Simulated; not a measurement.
# The crystal structure of ZrO₂

ZrO₂ in the cubic space group Fm3̄m, with a = 5.026 Å. Cell and atoms were relaxed with LDA.

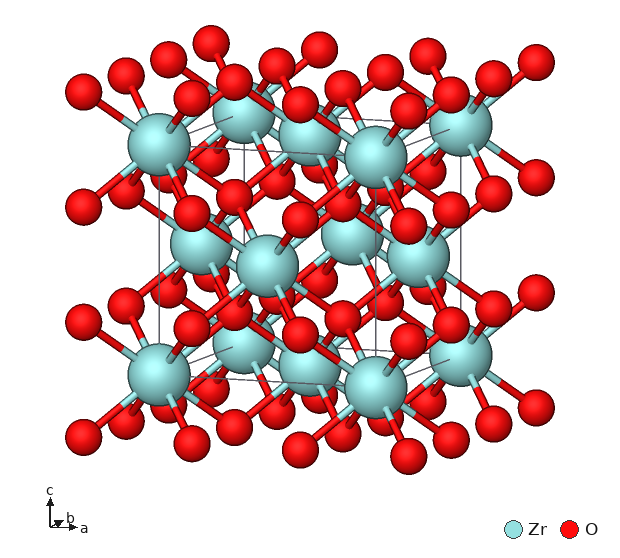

The frame is the conventional cell. Atoms beyond the cell are drawn where they complete the neighbours of those inside.

Around each Zr lie eight O, at the corners of a regular cube, 2.18 Å away. The ZrO₈ cubes share edges with one another. Each O is bound to four Zr. The bonds link all atoms into one three-dimensional net.

The conventional cell holds 4 formula units in 127.0 Å³, which makes a density of 6.44 g/cm³. Pure ZrO₂ takes this form only at high temperature.

The run (cell relaxation, LDA, ZrO2, 3 atoms, k-mesh 8×8×8, cutoff 420 eV) took 1.4 s on 8 threads of Arm Neoverse V2, shared host.
